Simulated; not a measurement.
# CNSCl₂F₅: valence photoemission at four photon energies

CNSCl₂F₅ in the triclinic space group P1̄, a = 5.729 Å, b = 7.837 Å, c = 8.654 Å, α = 73.7°, β = 88.8° and γ = 70.2°. Computed with PBE (a plane-wave cutoff of 420 eV and 4 × 4 × 4 k-points); the density of states was taken on 8 × 6 × 6 k-points. Each shell's density of states is weighted with its atomic cross section and its angular factor (linearly polarised light, analyser at 0°) and broadened (Gaussian of 0.3 eV, Lorentzian of 0.2 eV growing by 0.05 eV per eV of depth).

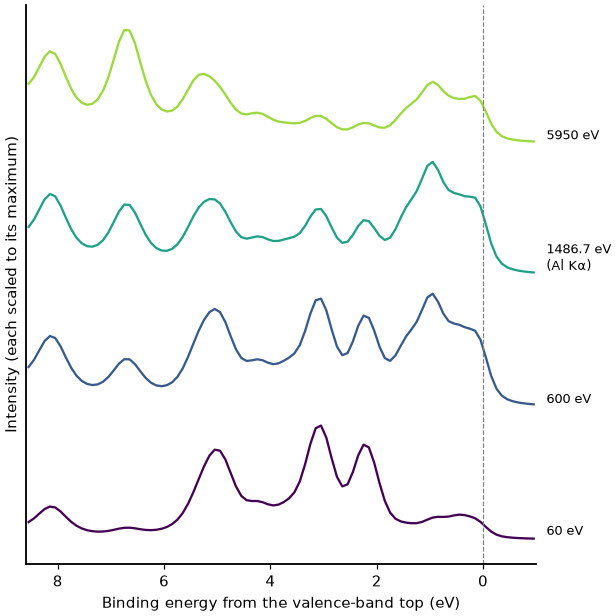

Shares of the plotted intensity:

```
    photon energy  F 2p (%)  Cl 3p (%)  Cl 3s (%)  F 2s (%)
            60 eV        85          4          1         1
           600 eV        45         37          5         7
1486.7 eV (Al Kα)        26         41         13        12
          5950 eV         8         24         37        20
```

Cl 3s gives 1 % of the plotted intensity at 60 eV and 37 % at 5950 eV. Other strong lines lie outside the plot: S 3s at 12.5 eV (with 5950 eV photons), Cl 3s at 14.2 eV (with 1486.7 and 5950 eV photons) and F 2s at 23.0 eV (with 600, 1486.7 and 5950 eV photons). Deeper filled states (mostly F 2p, near 12.5 eV and mostly N 2s, near 17.7 eV) aren't shown.

Measured spectra hold satellites and a background too, and their peaks are shifted by self-energy effects. Whether CNSCl₂F₅ takes this structure at room conditions isn't tested here.

Measured cost: 88 s on 4 threads of Intel Xeon at 2.60GHz (Ice Lake), shared host (SCF, bands and DOS, PBE, CSNCl2F5, 20 atoms, k-mesh 4×4×4, cutoff 420 eV, dense mesh 8×6×6).
